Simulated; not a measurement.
**GaN (F-43m):Nb_Ga, thermodynamic levels from a 54-atom cell**

Wanted: the transition levels of a substitutional impurity in GaN (F-43m), from a cell of 54 host atoms with 1 Ga taken out and 1 Nb put in.

Calculated with an electronic-structure code; place-levels on r2SCAN runs: charge-transition levels and formation energies with image-charge correction and potential alignment at the atomic sites; PAW set soft_1.

## (1) The starting structure

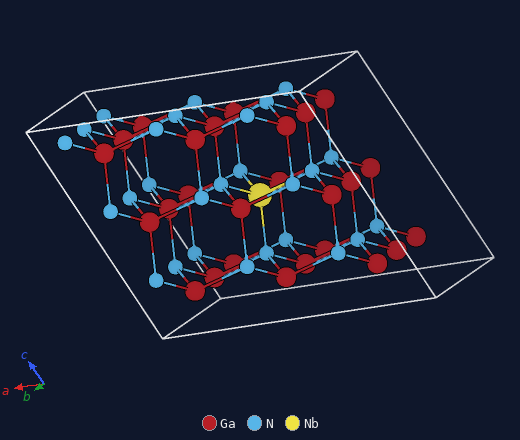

Start, viewed from a free direction; gallium red, nitrogen blue, niobium yellow.

The cell holds 54 atoms: 26 Ga, 27 N and 1 Nb. Cell: a = 9.542 Å, b = 9.542 Å, c = 9.542 Å, α = 60.0°, β = 60.0°, γ = 60.0°. It derives from GaN (space group F-43m). Nearest the centre at fractional (0.333, 0.667, 0.667): Nb35 at 0.00 Å, N30 at 1.95 Å, N18 at 1.95 Å, N34 at 1.95 Å, N36 at 1.95 Å, Ga33 at 3.18 Å, Ga51 at 3.18 Å, Ga29 at 3.18 Å.

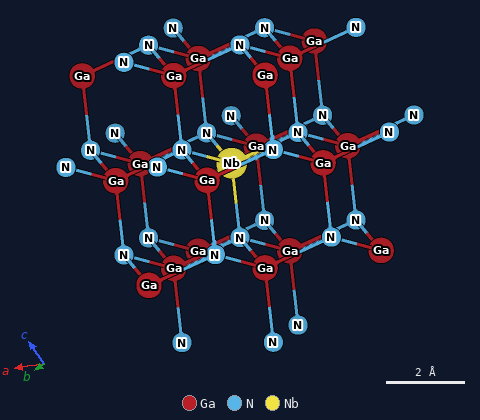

The atoms within 5 Å of the centre.

As a file:

```xyz
54
Lattice="0.0000 6.7473 6.7473 6.7473 0.0000 6.7473 6.7473 6.7473 0.0000" Properties=species:S:1:pos:R:3 pbc="T T T"
Ga    0.0000    0.0000    0.0000
N     1.1245    1.1245    1.1245
Ga    2.2491    2.2491    0.0000
N     3.3736    3.3736    1.1245
Ga    4.4982    4.4982    0.0000
N     5.6227    5.6227    1.1245
Ga    2.2491    0.0000    2.2491
N     3.3736    1.1245    3.3736
Ga    4.4982    2.2491    2.2491
N     5.6227    3.3736    3.3736
Ga    6.7473    4.4982    2.2491
N     7.8718    5.6227    3.3736
Ga    4.4982    0.0000    4.4982
N     5.6227    1.1245    5.6227
Ga    6.7473    2.2491    4.4982
N     7.8718    3.3736    5.6227
Ga    8.9964    4.4982    4.4982
N    10.1209    5.6227    5.6227
Ga    0.0000    2.2491    2.2491
N     1.1245    3.3736    3.3736
Ga    2.2491    4.4982    2.2491
N     3.3736    5.6227    3.3736
Ga    4.4982    6.7473    2.2491
N     5.6227    7.8718    3.3736
Ga    2.2491    2.2491    4.4982
N     3.3736    3.3736    5.6227
Ga    4.4982    4.4982    4.4982
N     5.6227    5.6227    5.6227
Ga    6.7473    6.7473    4.4982
N     7.8718    7.8718    5.6227
Ga    4.4982    2.2491    6.7473
N     5.6227    3.3736    7.8718
Ga    6.7473    4.4982    6.7473
N     7.8718    5.6227    7.8718
Nb    8.9964    6.7473    6.7473
N    10.1209    7.8718    7.8718
Ga    0.0000    4.4982    4.4982
N     1.1245    5.6227    5.6227
Ga    2.2491    6.7473    4.4982
N     3.3736    7.8718    5.6227
Ga    4.4982    8.9964    4.4982
N     5.6227   10.1209    5.6227
Ga    2.2491    4.4982    6.7473
N     3.3736    5.6227    7.8718
Ga    4.4982    6.7473    6.7473
N     5.6227    7.8718    7.8718
Ga    6.7473    8.9964    6.7473
N     7.8718   10.1209    7.8718
Ga    4.4982    4.4982    8.9964
N     5.6227    5.6227   10.1209
Ga    6.7473    6.7473    8.9964
N     7.8718    7.8718   10.1209
Ga    8.9964    8.9964    8.9964
N    10.1209   10.1209   10.1209
```

The host's dielectric constants go in as inputs: 6.00 for the electrons alone, 10.56 with the ions, computed on the host (DFPT, PBEsol, on the r2SCAN cell), and a cell off the functional's own equilibrium shifts the ionic part.

The cell's shortest repeat is 9.5 Å.

## (2) What was run first

A transition level is the Fermi level at which two charge states cost the same, so each charge needs its own total energy, at its own relaxed structure.

Random displacements of about 0.05 Å break the site symmetry at the start, so that the relaxation can reach a distorted minimum if there is one. Forces are taken on a 2×2×2 shifted mesh. The cell holds 1 electron more than the neutral one, with a uniform background that keeps it neutral on the whole. The electron count is odd, so at least one spin is unpaired; this run locks the moment at 1 μB.

The sampling was tested on the host first: at the k-points planned (1x1x1 shifted 0.25 0.25 0.25) its energy lies 0.067 eV an atom from the dense-mesh value, so the final energies take a denser sampling.

One of the inputs; charge, spin and start change from state to state.

File qm1_M1.relax/input.yaml:

```yaml
crystal:
  lattice:
    - [0.0, 6.74729083, 6.74729083]
    - [6.74729083, 0.0, 6.74729083]
    - [6.74729083, 6.74729083, 0.0]
  atoms:
    - { symbol: Ga, position: [0.0, 0.0, 0.0] }
    - { symbol: "N", position: [0.08333333, 0.08333333, 0.08333333] }
    - { symbol: Ga, position: [0.0, 0.0, 0.33333333] }
    - { symbol: "N", position: [0.08333333, 0.08333333, 0.41666667] }
    - { symbol: Ga, position: [0.0, 0.0, 0.66666667] }
    - { symbol: "N", position: [0.08333333, 0.08333333, 0.75] }
    - { symbol: Ga, position: [0.0, 0.33333333, 0.0] }
    - { symbol: "N", position: [0.08333333, 0.41666667, 0.08333333] }
    - { symbol: Ga, position: [0.0, 0.33333333, 0.33333333] }
    - { symbol: "N", position: [0.08333333, 0.41666667, 0.41666667] }
    - { symbol: Ga, position: [0.0, 0.33333333, 0.66666667] }
    - { symbol: "N", position: [0.08333333, 0.41666667, 0.75] }
    - { symbol: Ga, position: [0.0, 0.66666667, 0.0] }
    - { symbol: "N", position: [0.08333333, 0.75, 0.08333333] }
    - { symbol: Ga, position: [0.0, 0.66666667, 0.33333333] }
    - { symbol: "N", position: [0.08333333, 0.75, 0.41666667] }
    - { symbol: Ga, position: [0.0, 0.66666667, 0.66666667] }
    - { symbol: "N", position: [0.08333333, 0.75, 0.75] }
    - { symbol: Ga, position: [0.33333333, 0.0, 0.0] }
    - { symbol: "N", position: [0.41666667, 0.08333333, 0.08333333] }
    - { symbol: Ga, position: [0.33333333, 0.0, 0.33333333] }
    - { symbol: "N", position: [0.41666667, 0.08333333, 0.41666667] }
    - { symbol: Ga, position: [0.33333333, 0.0, 0.66666667] }
    - { symbol: "N", position: [0.41666667, 0.08333333, 0.75] }
    - { symbol: Ga, position: [0.33333333, 0.33333333, 0.0] }
    - { symbol: "N", position: [0.41666667, 0.41666667, 0.08333333] }
    - { symbol: Ga, position: [0.33333333, 0.33333333, 0.33333333] }
    - { symbol: "N", position: [0.41666667, 0.41666667, 0.41666667] }
    - { symbol: Ga, position: [0.33333333, 0.33333333, 0.66666667] }
    - { symbol: "N", position: [0.41666667, 0.41666667, 0.75] }
    - { symbol: Ga, position: [0.33333333, 0.66666667, 0.0] }
    - { symbol: "N", position: [0.41666667, 0.75, 0.08333333] }
    - { symbol: Ga, position: [0.33333333, 0.66666667, 0.33333333] }
    - { symbol: "N", position: [0.41666667, 0.75, 0.41666667] }
    - { symbol: Nb, position: [0.33333333, 0.66666667, 0.66666667], spin: 1.0 }
    - { symbol: "N", position: [0.41666667, 0.75, 0.75] }
    - { symbol: Ga, position: [0.66666667, 0.0, 0.0] }
    - { symbol: "N", position: [0.75, 0.08333333, 0.08333333] }
    - { symbol: Ga, position: [0.66666667, 0.0, 0.33333333] }
    - { symbol: "N", position: [0.75, 0.08333333, 0.41666667] }
    - { symbol: Ga, position: [0.66666667, 0.0, 0.66666667] }
    - { symbol: "N", position: [0.75, 0.08333333, 0.75] }
    - { symbol: Ga, position: [0.66666667, 0.33333333, 0.0] }
    - { symbol: "N", position: [0.75, 0.41666667, 0.08333333] }
    - { symbol: Ga, position: [0.66666667, 0.33333333, 0.33333333] }
    - { symbol: "N", position: [0.75, 0.41666667, 0.41666667] }
    - { symbol: Ga, position: [0.66666667, 0.33333333, 0.66666667] }
    - { symbol: "N", position: [0.75, 0.41666667, 0.75] }
    - { symbol: Ga, position: [0.66666667, 0.66666667, 0.0] }
    - { symbol: "N", position: [0.75, 0.75, 0.08333333] }
    - { symbol: Ga, position: [0.66666667, 0.66666667, 0.33333333] }
    - { symbol: "N", position: [0.75, 0.75, 0.41666667] }
    - { symbol: Ga, position: [0.66666667, 0.66666667, 0.66666667] }
    - { symbol: "N", position: [0.75, 0.75, 0.75] }
  host:
    repeats: [3, 3, 3]
    atoms:
      - { symbol: Ga, position: [0.0, 0.0, 0.0] }
      - { symbol: "N", position: [0.25, 0.25, 0.25] }
total_charge: -1
basis:
  ecutwfc: 500
  xc_grid: 2
hamiltonian:
  xc: r2scan
  pseudopotentials: { kind: paw, paw: { folder: soft_1 } }
kpoints:
  mp_grid: { grid: [2, 2, 2], shift: [0.5, 0.5, 0.5] }
magnetization:
  spin_polarized: true
  initial_magnetization: 1
  spin_locking: { lock_magnetization: hard }
scf:
  occupations: { method: fixed }
  max_iter: 80
output:
  forces: true
  charged_corrections:
    epsilon: 6.0
    static_epsilon: 10.56
    defect_position: [0.333333, 0.666667, 0.666667]
relax:
  f_tol: 0.02
  max_steps: 80
  random_displacement: { amplitude: 0.05, seed: 4290 }
checkpoint:
  write: "../qm1_M1.relax.run"
  compress: false
  write_wavefunctions: true
  write_every: 100000
```

Launch:

```
$ dft run input.yaml --threads 4 --pin off --max-ram 15073MiB --backend cpu --events-out ev --progress --plain --runs-dir out
```

The run of this state that the levels use, under r2SCAN:

File qm1_M1.point/input.yaml:

```yaml
crystal:
  checkpoint: "../qm1_M1.relax.run"
  host: checkpoint
total_charge: -1
basis:
  ecutwfc: 500
  xc_grid: 2
hamiltonian:
  xc: r2scan
  pseudopotentials: { kind: paw, paw: { folder: soft_1 } }
kpoints:
  mp_grid: { grid: [2, 2, 2], shift: [0.5, 0.5, 0.5] }
magnetization:
  spin_polarized: true
  initial_magnetization: 1
  spin_locking: { lock_magnetization: hard }
scf:
  occupations: { method: fixed }
  max_iter: 80
output:
  forces: true
  eigenvalues: true
  charged_corrections:
    epsilon: 6.0
    static_epsilon: 10.56
    defect_position: [0.333333, 0.666667, 0.666667]
  eigenstates: { localisation: true }
  populations: true
  efg: {}
  band_densities: [{ bands: [v1, v1] }, { bands: [c1, c1] }]
  write_density: true
  write_potential: true
  volumetric_format: npy
checkpoint:
  read: "../qm1_M1.relax.run"
  write: "../qm1_M1.point.run"
  compress: false
  write_wavefunctions: false
  write_every: 100000
```

Relaxations under r2SCAN at a 2×2×2 shifted mesh; times on 4 threads of Arm Neoverse V2, shared host:

```
charge  moment (μB)  occupations    outcome  steps  largest displacement against the far atoms (Å)     time
    −1            1        fixed  converged      8                                            0.15   26 min
    −1            3        fixed  converged      5                                            0.16   12 min
     0            0        fixed  converged     10                                            0.12  8.3 min
     0            2        fixed  converged      6                                            0.12   16 min
    +1            1        fixed  converged      7                                            0.07   20 min
    +2            0        fixed  converged      5                                            0.06    4 min
```

Single points under r2SCAN at a 2×2×2 shifted mesh; times on 4 threads of Arm Neoverse V2, shared host:

```
charge  moment (μB)  occupations    outcome     time
    −1            1        fixed  converged  1.9 min
    −1            3        fixed  converged  1.7 min
     0            0        fixed  converged     50 s
     0            2        fixed  converged    2 min
    +1            1        fixed  converged  1.9 min
    +2            0        fixed  converged     46 s
```

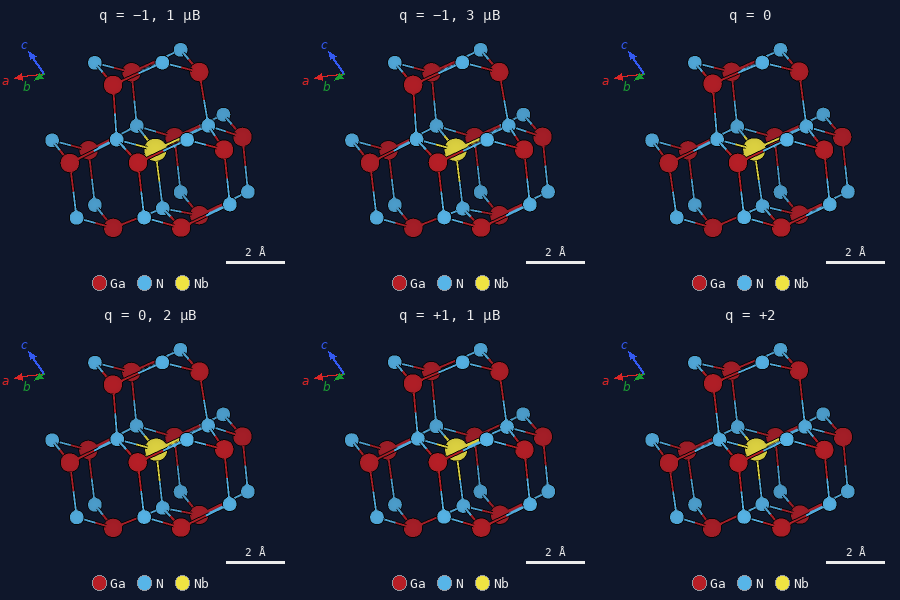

The structures near the centre after relaxation with r2SCAN, by charge.

Distances (Å) from Nb35 to the nearest atoms after relaxation with r2SCAN:

```
charge  moment (μB)      1.      2.      3.      4.       5.       6.
    −1            1  N 2.06  N 2.08  N 2.09  N 2.09  Ga 3.17  Ga 3.17
    −1            3  N 2.08  N 2.09  N 2.10  N 2.10  Ga 3.18  Ga 3.18
     0            0  N 1.97  N 2.03  N 2.03  N 2.03  Ga 3.16  Ga 3.16
     0            2  N 2.07  N 2.07  N 2.07  N 2.07  Ga 3.21  Ga 3.21
    +1            1  N 2.00  N 2.01  N 2.01  N 2.01  Ga 3.21  Ga 3.21
    +2            0  N 1.95  N 1.95  N 1.95  N 1.95  Ga 3.23  Ga 3.23
```

(Continued in part 2 of 2.)

[Logs are printed without paths, hosts, clocks, repeated set-up lines and the standing remarks that a program may print on its own settings, such as how far it seeks lower states.]

[Hosts, paths, dates, database ids (printed as entryN), source tags and the programs' standing remarks are cut or masked in the printed files.]

[Where a table of states has a column of steps, it counts the stored structures, which are thinned; the runs took as many ionic steps or more.]

[A defect's name tells the site on which it was built; relaxed atoms can leave that site.]

[For some hosts the program warned that the k-mesh of the response run may be too coarse for force constants and the static dielectric constant; such warnings are not shown here.]
